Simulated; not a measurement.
**Rb2PdC2: a test of stability by relaxation**

Aim: for Rb2PdC2, relax the cell and disturb the structure and relax it again.

Method: DFT LDA, scalar-relativistic, plane waves, PAW.

### Step 1. The structure to begin with

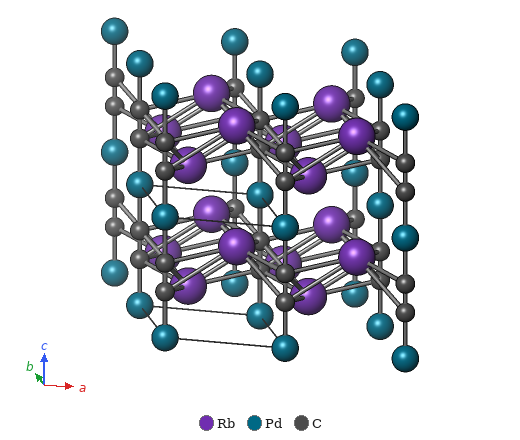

The starting structure, seen slightly off an axis (rubidium purple, palladium blue, carbon dark grey). 2×2×2 cells are drawn. Atoms on the faces are drawn again on the opposite ones.

Structure file:

```cif
data_structure
_symmetry_space_group_name_H-M 'P 1'
_symmetry_Int_Tables_number 1
_cell_length_a 5.3581
_cell_length_b 5.3581
_cell_length_c 5.2888
_cell_angle_alpha 90.000
_cell_angle_beta 90.000
_cell_angle_gamma 120.000
_cell_volume 131.50
loop_
_atom_site_label
_atom_site_type_symbol
_atom_site_fract_x
_atom_site_fract_y
_atom_site_fract_z
_atom_site_occupancy
Rb1 Rb 0.33333 0.66667 0.27750 1
Rb2 Rb 0.66667 0.33333 0.72250 1
Pd1 Pd 0.00000 0.00000 0.00000 1
C1 C 0.00000 0.00000 0.38090 1
C2 C 0.00000 0.00000 0.61910 1
```

The structure comes from the Crystallography Open Database.

### Step 2. Probe: one point at the start

File input.yaml:

```yaml
crystal:
  lattice:
    - [5.35809969, 0.0, 0.0]
    - [-2.679049845, 4.6402504475, 0.0]
    - [0.0, 0.0, 5.2888]
  atoms:
    - { symbol: Rb, position: [0.3333333333, 0.6666666667, 0.2775] }
    - { symbol: Rb, position: [0.6666666667, 0.3333333333, 0.7225] }
    - { symbol: Pd, position: [0.0, 0.0, 0.0] }
    - { symbol: C, position: [0.0, 0.0, 0.3809] }
    - { symbol: C, position: [0.0, 0.0, 0.6191] }
basis:
  ecutwfc: 420
kpoints:
  mp_grid: { grid: [6, 6, 4] }
hamiltonian:
  xc: lda
scf:
  occupations: { method: gaussian, width: 0.1 }
output:
  forces: true
  stress: true
  eigenvalues: true
```

Run with:

```
$ dft run input.yaml --threads 1 --pin off --max-ram 2560MiB --backend cpu --events-out ev --progress --plain --runs-dir out
```

Output, shortened:

```text
[...]
SCF converged after 8 iterations
Free energy (F): -13671.620920 eV
[...]
E sigma→0 (E₀):  -13671.620920 eV
Fermi energy:    5.823149 eV
[...]
--- Forces (eV/Å), atoms counted from 1 ---
  atom   1  Rb    -0.00000000     0.00000000    -0.01803732
  atom   2  Rb     0.00000000    -0.00000000     0.01803732
  atom   3  Pd    -0.00000000     0.00000000     0.00000000
  atom   4  C     -0.00000000     0.00000000    -0.71403784
  atom   5  C      0.00000000    -0.00000000     0.71403784
[...]
--- Stress (GPa, compression-positive) ---
       -1.772746      -0.000000      -0.000000
       -0.000000      -1.772746       0.000000
       -0.000000       0.000000      -3.887905
  P = ⅓ Tr σ = -2.4778 GPa (-24.778 kbar)
--- Band table (eV; the first three rows and the last of 24) ---
  k-point 0: bands = ["-77.8444", "-43.9420", "-43.4983", "-43.4983", "-21.6200", "-21.5410", "-7.8081", "-5.9379", "-5.8217", "-5.8217", "-5.5792", "-5.5743", "-5.5743", "0.0804", "0.5868", "2.7113", "2.7113", "3.2356", "3.2356", "3.6237", "3.9859", "3.9859", "8.6848", "8.7420", [...]
[...]
```

Run time: 11 s. Hardware: 1 thread of Intel Xeon at 2.50GHz (Skylake/Cascade Lake), shared host; peak memory 0.39 GiB.

From the probe: pressure -2.5 GPa, largest force 0.71 eV/Å, gap on this mesh 1.54 eV. Stress or forces are large, so a loose relaxation on a coarse mesh comes first.

### Step 3. Rough relaxation on the coarse mesh

Edit input.yaml of step 2 so:

```diff
@@ -23 +23,6 @@
   eigenvalues: true
+relax:
+  adjacent_minimum: "off"
+  f_tol: 0.05
+  max_steps: 80
+  cell: { stress_tol: 0.5 }
```

Run with:

```
$ dft run input.yaml --threads 1 --pin off --max-ram 2560MiB --backend cpu --events-out ev --progress --plain --runs-dir out
```

Output:

```text
Warning: RAYON_NUM_THREADS=1 ignored (pool sized by the plan → 1); use --threads N
Engine: dft, x86_64-unknown-linux-gnu
Pseudopotentials: kind: paw
Pseudopotential: Rb, paw, valence charge 9, recommended cutoff 420 eV (normal), Rb.paw
Pseudopotential: Pd, paw, valence charge 18, recommended cutoff 420 eV (normal), Pd.paw
Pseudopotential: C, paw, valence charge 4, recommended cutoff 420 eV (normal), C.paw
Functional definition: SPW92
  exchange = slater_x
  correlation = pw_c
Crystal: 5 atoms, lattice volume = 131.495 Å³
Basis set: ecut = 420 eV, 2567 PW (Γ)
Bands: 27, of which v1, the nominal top of the filled ones, is band 22 counted from 1 (21 counted from 0)
Symmetry: 12 space group operations
Space group: P-3m1 (ITA 164), of the structure as read, at distance tolerance 5.1e-5 Å
k-points: 24 of 144
Non-local potential: Rb, projectors of the file, l = 0: 3, l = 1: 2, l = 2: 2
Non-local potential: Pd, projectors of the file, l = 0: 2, l = 1: 2, l = 2: 2, l = 3: 1
Non-local potential: C, projectors of the file, l = 0: 2, l = 1: 2, l = 2: 1
PAW form: soft (Blöchl's): semilocal exchange-correlation on the pseudo side does not see the compensation charge
PAW frozen core: Rb, regenerated for the run's functional, and the local potential with it (the file was generated under x = pbe(κ = 0.804, μ = 0.2195149727645171), c = pbe(β = 0.06672455060314922))
PAW frozen core: Pd, regenerated for the run's functional, and the local potential with it (the file was generated under x = pbe(κ = 0.804, μ = 0.2195149727645171), c = pbe(β = 0.06672455060314922))
PAW frozen core: C, regenerated for the run's functional, and the local potential with it (the file was generated under x = pbe(κ = 0.804, μ = 0.2195149727645171), c = pbe(β = 0.06672455060314922))
PAW one-centre angular grid: Rb, 110 points (default); XC on 64 Gauss nodes
PAW one-centre angular grid: Pd, 590 points (default); XC on 64 Gauss nodes
PAW one-centre angular grid: C, 110 points (default); XC on 64 Gauss nodes
Initial density: superposition of atomic densities (neutral atoms: chi_scale 0, normalization atom), corrected by the library's trained network
Initial wavefunctions: pseudopotential atomic-orbital guess
Functional: x = slater, c = lda
SCF iter   1: F=—  HF=-13671.643811 eV  |F-HF|=—  |Δ(HF+E_count)|=         —  Δρ=7.42e-3  dr2=9.98e-2  ethr=1.77e-3  ⟨swp⟩=6.4  Hψ=2996  notcnv=0
preconditioner: auto → Resta (q_TF=auto, 2.273 Å⁻¹)  ε∞=4.4  [insulator: Δε(μ)=1.353 eV  Ē_g=9.886 eV  σ=0.100 eV  W_gap=1.00  n_scr=20 (ndim 8)  ℏωp=18.3 eV  f_vac=0.123  D(μ)=0.00/eV (n_scr^D=0)  ε∞_Penn≈4.4]
SCF iter   2: F=—  HF=-13671.625219 eV  |F-HF|=—  |Δ(HF+E_count)|=   1.86e-2  Δρ=3.90e-3  dr2=1.95e-2  ethr=2.27e-4  ⟨swp⟩=2.0  Hψ=1052  notcnv=0  defer=13
SCF iter   3: F=—  HF=-13671.621870 eV  |F-HF|=—  |Δ(HF+E_count)|=   3.35e-3  Δρ=1.77e-3  dr2=4.38e-3  ethr=4.43e-5  ⟨swp⟩=2.0  Hψ=840  notcnv=0  defer=13
SCF iter   4: F=—  HF=-13671.621162 eV  |F-HF|=—  |Δ(HF+E_count)|=   7.08e-4  Δρ=8.09e-4  dr2=1.20e-3  ethr=9.95e-6  ⟨swp⟩=1.4  Hψ=633  notcnv=0  defer=13
SCF iter   5: F=—  HF=-13671.620919 eV  |F-HF|=—  |Δ(HF+E_count)|=   2.43e-4  Δρ=1.75e-4  dr2=8.23e-5  ethr=2.72e-6  ⟨swp⟩=2.0  Hψ=790  notcnv=0  defer=13
SCF iter   6: F=—  HF=-13671.620918 eV  |F-HF|=—  |Δ(HF+E_count)|=   5.65e-7  Δρ=3.86e-5  dr2=4.72e-6  ethr=1.87e-7  ⟨swp⟩=2.3  Hψ=862  notcnv=0  defer=10
SCF iter   7: F=—  HF=-13671.620920 eV  |F-HF|=—  |Δ(HF+E_count)|=   1.23e-6  Δρ=7.47e-6  dr2=1.27e-7  ethr=1.07e-8  ⟨swp⟩=2.2  Hψ=881  notcnv=0  defer=10
SCF iter   8: F=-13671.620920 eV  HF=-13671.620920 eV  |F-HF|=5.86e-9  |Δ(HF+E_count)|=   1.45e-7  Δρ=1.61e-6  dr2=4.21e-9  ethr=2.27e-10  ⟨swp⟩=10.4  Hψ=3256  notcnv=0
SCF 1 converged in 8 iterations: F = -13671.620920 eV  dr2 = 4.21e-9
relax step   1: F+E_penalty+E_count = -13671.62091979 eV  Δ(F+E_penalty+E_count) = +0.000e0 eV  max|allowed force component| = 7.140e-1 eV/Å  Δτ_max = 0.0000 Å  P = -2.478 GPa  Ω = 131.495 Å³  (8 SCF iters, dr2 threshold 1.00e-7 eV, accepted)
Crystal: 5 atoms, lattice volume = 123.699 Å³
Basis set: ecut = 420 eV, 2423 PW (Γ)
Initial density: handed on by an earlier stage of this run
Initial wavefunctions: those handed on with the density
iter 1 solved again at ethr=4.46e-4 eV; its pass at ethr=3.10e-3 eV (dr2=1.96e-1 eV) is discarded
SCF iter   1: F=—  HF=-13671.740085 eV  |F-HF|=—  |Δ(HF+E_count)|=         —  Δρ=9.69e-3  dr2=2.04e-1  ethr=4.46e-4  ⟨swp⟩=1.0  Hψ=3449  notcnv=0
preconditioner: auto → Resta (q_TF=auto, 2.297 Å⁻¹)  ε∞=4.5  [insulator: Δε(μ)=1.371 eV  Ē_g=10.049 eV  σ=0.100 eV  W_gap=1.00  n_scr=20 (ndim 8)  ℏωp=18.9 eV  f_vac=0.095  D(μ)=0.00/eV (n_scr^D=0)  ε∞_Penn≈4.5]
SCF iter   2: F=—  HF=-13671.710984 eV  |F-HF|=—  |Δ(HF+E_count)|=   2.91e-2  Δρ=6.70e-3  dr2=4.88e-2  ethr=4.46e-4  ⟨swp⟩=2.0  Hψ=984  notcnv=0
SCF iter   3: F=—  HF=-13671.701871 eV  |F-HF|=—  |Δ(HF+E_count)|=   9.11e-3  Δρ=1.51e-3  dr2=1.95e-3  ethr=1.11e-4  ⟨swp⟩=2.0  Hψ=995  notcnv=0  defer=4
SCF iter   4: F=—  HF=-13671.701372 eV  |F-HF|=—  |Δ(HF+E_count)|=   4.99e-4  Δρ=2.88e-4  dr2=1.02e-4  ethr=4.42e-6  ⟨swp⟩=2.0  Hψ=1126  notcnv=0  defer=4
SCF iter   5: F=—  HF=-13671.701369 eV  |F-HF|=—  |Δ(HF+E_count)|=   2.20e-6  Δρ=9.83e-5  dr2=1.68e-5  ethr=2.31e-7  ⟨swp⟩=2.2  Hψ=907  notcnv=0  defer=4
SCF iter   6: F=—  HF=-13671.701371 eV  |F-HF|=—  |Δ(HF+E_count)|=   1.08e-6  Δρ=4.53e-5  dr2=3.02e-6  ethr=3.81e-8  ⟨swp⟩=2.0  Hψ=837  notcnv=0  defer=4
SCF iter   7: F=-13671.701370 eV  HF=-13671.701370 eV  |F-HF|=1.19e-7  |Δ(HF+E_count)|=   8.63e-8  Δρ=1.36e-5  dr2=2.50e-7  ethr=1.14e-9  ⟨swp⟩=8.4  Hψ=3295  notcnv=0
SCF 2 converged in 7 iterations: F = -13671.701370 eV  dr2 = 2.50e-7
relax step   2: F+E_penalty+E_count = -13671.70137036 eV  Δ(F+E_penalty+E_count) = -8.045e-2 eV  max|allowed force component| = 1.868e-1 eV/Å  Δτ_max = 0.0103 Å  P = -0.535 GPa  Ω = 123.699 Å³  energy of the carried Pulay correction = +5.287e-3 eV  (7 SCF iters, dr2 threshold 5.00e-7 eV, accepted)
Crystal: 5 atoms, lattice volume = 121.815 Å³
Basis set: ecut = 420 eV, 2399 PW (Γ)
iter 1 solved again at ethr=4.48e-5 eV; its pass at ethr=3.10e-3 eV (dr2=1.97e-2 eV) is discarded
SCF iter   1: F=—  HF=-13671.710166 eV  |F-HF|=—  |Δ(HF+E_count)|=         —  Δρ=2.92e-3  dr2=2.00e-2  ethr=4.48e-5  ⟨swp⟩=1.0  Hψ=3417  notcnv=0
preconditioner: auto → Resta (q_TF=auto, 2.302 Å⁻¹)  ε∞=4.5  [insulator: Δε(μ)=1.480 eV  Ē_g=10.113 eV  σ=0.100 eV  W_gap=1.00  n_scr=20 (ndim 8)  ℏωp=19.0 eV  f_vac=0.095  D(μ)=0.00/eV (n_scr^D=0)  ε∞_Penn≈4.5]
SCF iter   2: F=—  HF=-13671.706940 eV  |F-HF|=—  |Δ(HF+E_count)|=   3.23e-3  Δρ=1.95e-3  dr2=4.14e-3  ethr=4.48e-5  ⟨swp⟩=2.0  Hψ=864  notcnv=0
SCF iter   3: F=—  HF=-13671.706150 eV  |F-HF|=—  |Δ(HF+E_count)|=   7.90e-4  Δρ=4.23e-4  dr2=4.12e-4  ethr=9.41e-6  ⟨swp⟩=2.0  Hψ=856  notcnv=0
SCF iter   4: F=—  HF=-13671.706038 eV  |F-HF|=—  |Δ(HF+E_count)|=   1.12e-4  Δρ=1.26e-4  dr2=3.22e-5  ethr=9.37e-7  ⟨swp⟩=2.0  Hψ=982  notcnv=0
SCF iter   5: F=—  HF=-13671.706028 eV  |F-HF|=—  |Δ(HF+E_count)|=   9.92e-6  Δρ=2.77e-5  dr2=2.22e-6  ethr=7.32e-8  ⟨swp⟩=2.6  Hψ=1106  notcnv=0
SCF iter   6: F=-13671.706028 eV  HF=-13671.706028 eV  |F-HF|=3.18e-8  |Δ(HF+E_count)|=   2.00e-7  Δρ=7.88e-6  dr2=1.41e-7  ethr=1.14e-9  ⟨swp⟩=7.5  Hψ=3331  notcnv=0
SCF 3 converged in 6 iterations: F = -13671.706028 eV  dr2 = 1.41e-7
relax step   3: F+E_penalty+E_count = -13671.70602758 eV  Δ(F+E_penalty+E_count) = -4.657e-3 eV  max|allowed force component| = 9.304e-3 eV/Å  Δτ_max = 0.0168 Å  P = +0.073 GPa  Ω = 121.815 Å³  energy of the carried Pulay correction = +6.613e-3 eV  (6 SCF iters, dr2 threshold 5.00e-7 eV, accepted)
Initial wavefunctions: pseudopotential atomic-orbital guess (no wavefunctions were taken with the density)
iter 1 solved again at ethr=1.69e-7 eV; its pass at ethr=3.10e-3 eV (dr2=7.45e-5 eV) is discarded
SCF iter   1: F=—  HF=-13671.701187 eV  |F-HF|=—  |Δ(HF+E_count)|=         —  Δρ=1.67e-4  dr2=5.58e-6  ethr=1.69e-7  ⟨swp⟩=4.5  Hψ=5216  notcnv=0
preconditioner: auto → Resta (q_TF=auto, 2.302 Å⁻¹)  ε∞=4.5  [insulator: Δε(μ)=1.520 eV  Ē_g=10.124 eV  σ=0.100 eV  W_gap=1.00  n_scr=20 (ndim 8)  ℏωp=19.0 eV  f_vac=0.097  D(μ)=0.00/eV (n_scr^D=0)  ε∞_Penn≈4.5]
SCF iter   2: F=—  HF=-13671.701184 eV  |F-HF|=—  |Δ(HF+E_count)|=   3.47e-6  Δρ=8.54e-5  dr2=1.30e-6  ethr=1.27e-8  ⟨swp⟩=2.0  Hψ=1005  notcnv=0
SCF iter   3: F=—  HF=-13671.701185 eV  |F-HF|=—  |Δ(HF+E_count)|=   1.49e-6  Δρ=2.59e-5  dr2=7.00e-7  ethr=2.95e-9  ⟨swp⟩=2.0  Hψ=864  notcnv=0
SCF iter   4: F=—  HF=-13671.701185 eV  |F-HF|=—  |Δ(HF+E_count)|=   8.31e-8  Δρ=6.46e-6  dr2=3.11e-8  ethr=1.59e-9  ⟨swp⟩=2.0  Hψ=864  notcnv=0
SCF iter   5: F=-13671.701185 eV  HF=-13671.701185 eV  |F-HF|=5.40e-10  |Δ(HF+E_count)|=   2.27e-9  Δρ=1.09e-6  dr2=3.06e-9  ethr=1.14e-11  ⟨swp⟩=4.2  Hψ=2908  notcnv=0
SCF 4 converged in 5 iterations: F = -13671.701185 eV  dr2 = 3.06e-9
relax step   4: F+E_penalty+E_count = -13671.70118499 eV  Δ(F+E_penalty+E_count) = +4.843e-3 eV  max|allowed force component| = 1.271e-2 eV/Å  Δτ_max = 0.0000 Å  P = +0.021 GPa  Ω = 121.815 Å³  stress off target by 2.84e-2 GPa  SCF on the basis re-selected at this cell (its energy is not comparable with the rows above)  (5 SCF iters)
basis re-selected at this cell: Δ(F+E_penalty+E_count) = +4.843e-3 eV, ΔP = -0.053 GPa vs the last step (what re-selecting the basis moved, of the pressure what is left beyond the Pulay correction that the steps carried, after the strain that the cell walked since its last selection, with what the two solves' SCF thresholds leave and, on support functions, any second-order correction that the steps lacked; it is no measure of the basis error at this ecutwfc). This SCF's stress stands 2.84e-2 GPa from its target on what of the cell is left free (relax.cell.stress_tol is 5.00e-1 GPa) and its largest allowed force component is 1.27e-2 eV/Å (relax.f_tol is 5.00e-2 eV/Å): within both
SCF converged after 5 iterations
Free energy (F): -13671.701185 eV
Harris-Foulkes:  -13671.701185 eV  (|F-HF|=5.40e-10)
Internal energy: -13671.701185 eV  (E = F + TS)
E sigma→0 (E₀):  -13671.701185 eV
Fermi energy:    6.510500 eV
--- Per-component energies (eV) ---
  E_band       = -507.825871
  E_kinetic    = 1078.105184
  E_local      = -4839.359132  (includes V_loc(G=0)·N_el)
  E_nonlocal   = 634.808020
  E_hartree    = 1823.745679
  E_xc         = -520.667554
  E_vxc        = -601.961588  (∫ρ·V_xc dr)
  E_paw        = -8853.242206  (= ΣΔE_a)
  E_vpaw       = -426.909259  (= ΣTr[D̂ρ^β])
  E_aug_tail   = 0.000194  (compensation charges beyond the density's cutoff)
  E_ewald      = -2996.440289
  E_core_change = 1.348917  (= ΣΔE_core)
  E_smearing   = -0.000000  (= −TS)
  E_closure    = -0.000000  (closes the sum)
  Σ components = -13671.701185   (vs F -13671.701185, Δ=0.00e0)
--- Forces (eV/Å), atoms counted from 1 ---
  atom   1  Rb     0.00000000     0.00000000     0.00148958
  atom   2  Rb    -0.00000000    -0.00000000    -0.00148958
  atom   3  Pd     0.00000000     0.00000000     0.00000000
  atom   4  C      0.00000000     0.00000000    -0.01271329
  atom   5  C     -0.00000000    -0.00000000     0.01271329
  max |Σ_I F_I| component: 5.78e-18 eV/Å
--- Stress (GPa, compression-positive) ---
        0.017053      -0.000000       0.000000
       -0.000000       0.017053       0.000000
        0.000000       0.000000       0.028397
  P = ⅓ Tr σ = 0.0208 GPa (0.208 kbar)
--- Band table (eV; the first three rows and the last of 24) ---
  k-point 0: bands = ["-77.3052", "-43.4339", "-42.9529", "-42.9529", "-20.8115", "-20.7038", "-7.2215", "-5.1715", "-5.0546", "-5.0546", "-4.7585", "-4.7585", "-4.7256", "0.4639", "1.1617", "3.3058", "3.3058", "3.6776", "3.6776", "4.2327", "4.5341", "4.5341", "9.4767", "9.6823", "10.8028", "10.8028", "11.0615"]
  k-point 1: bands = ["-77.3052", "-43.4339", "-42.9529", "-42.9529", "-20.7998", "-20.7148", "-7.1590", "-5.1273", "-5.0163", "-5.0163", "-4.8138", "-4.7952", "-4.7952", "-0.7256", "2.6068", "2.6068", "2.6640", "4.3831", "4.5224", "4.5224", "4.7885", "4.7885", "9.0908", "9.0908", "9.5023", "10.2514", "11.6704"]
  k-point 2: bands = ["-77.3052", "-43.4339", "-42.9529", "-42.9529", "-20.7838", "-20.7301", "-7.0932", "-5.0071", "-4.9758", "-4.9550", "-4.9550", "-4.8550", "-4.8550", "-1.3043", "2.3081", "2.3081", "3.6703", "4.4813", "4.5245", "4.5245", "5.7201", "5.7201", "7.9912", "7.9912", "9.6163", "10.5905", "11.7885"]
  k-point 23: bands = ["-77.3052", "-43.4339", "-42.9530", "-42.9530", "-20.7535", "-20.7535", "-7.2286", "-5.2897", "-5.2897", "-4.9179", "-4.7642", "-4.6852", "-4.6852", "-1.1225", "2.3616", "2.3616", "3.9095", "4.5276", "4.5276", "4.9824", "5.6805", "5.6805", "7.8248", "7.8248", "10.4832", "10.4832", "11.2531"]
--- Relaxed structure (3 steps of the walk, 3 accepted, 1 SCFs on fresh bases) ---
  F+E_penalty+E_count = -13671.70118499 eV   max|allowed force component| = 1.271e-2 eV/Å   (the final SCF, on the basis selected at the relaxed cell)
  cell:  # Å, volume = 121.8151 Å³
    - [5.200547663536807, -2.16459614411685e-33, -9.12895754327735e-18]
    - [-2.6002738317684035, 4.503806390214683, 4.564478771638678e-18]
    - [-9.010886965252209e-18, 4.27320010802796e-33, 5.200825743419271]
  atoms:
    - { symbol: Rb, position: [0.33333333333333326, 0.6666666666666667, 0.2787307322327137] }
    - { symbol: Rb, position: [0.6666666666666667, 0.3333333333333333, 0.7212692677672862] }
    - { symbol: Pd, position: [-1.0572852244228631e-34, 5.153521434508856e-35, -6.5599889425836e-20] }
    - { symbol: C, position: [-7.649016784152684e-20, -8.992721966257004e-36, 0.37880603082479547] }
    - { symbol: C, position: [7.649016784152636e-20, 4.1158996691715213e-35, 0.6211939691752044] }
```

Wall time 46 s (1 thread of Intel Xeon at 2.50GHz (Skylake/Cascade Lake), shared host); peak memory 0.42 GiB.

The steps of the relaxation:

| step | energy from step 1 (eV/cell) | largest force component (eV/Å) | pressure (GPa) | volume (Å³) |
| --- | --- | --- | --- | --- |
| 1 | 0.0000 | 0.7140 | -2.48 | 131.50 |
| 2 | -0.0805 | 0.1868 | -0.54 | 123.70 |
| 3 | -0.0851 | 0.0093 | 0.07 | 121.82 |
| 4 | -0.0803 | 0.0127 | 0.02 | 121.82 |

Step 1 is the start. Step 4 repeats the geometry before it on a plane-wave basis chosen anew for that cell, so its energy need not be comparable with the rows above.

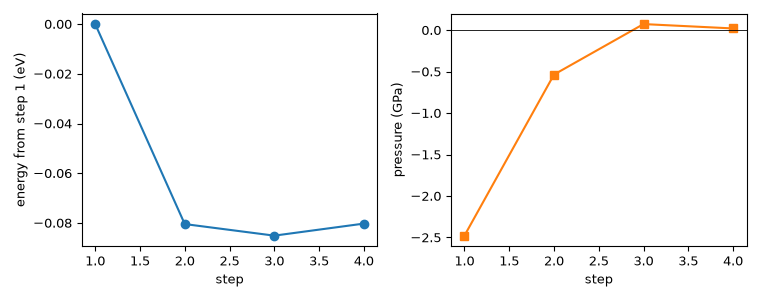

Energy and pressure along the relaxation.

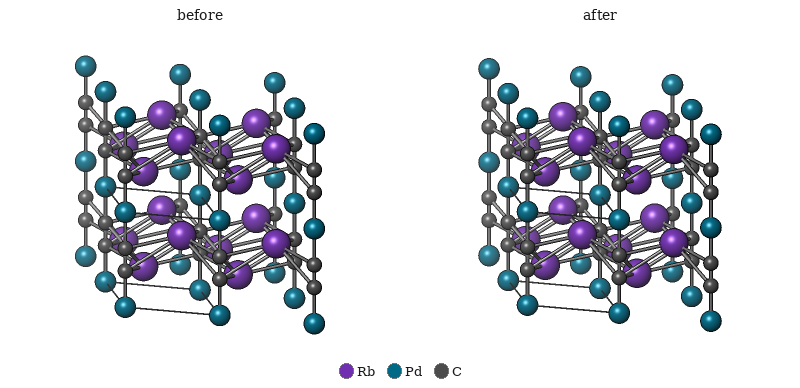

Before and after, at one scale.

|  | before | after | change |
| --- | --- | --- | --- |
| a (Å) | 5.358 | 5.201 | -2.9 % |
| b (Å) | 5.358 | 5.201 | -2.9 % |
| c (Å) | 5.289 | 5.201 | -1.7 % |
| volume (Å³/atom) | 26.30 | 24.36 | -7.4 % |
| shortest distance (Å) | 1.260 | 1.261 | +0.1 % |
| space group (0.01 Å) | P-3m1 | P-3m1 | same |

The run keeps the 12 symmetry operations of the start, so it could not have lowered the symmetry.

[end of part 1 of 2]
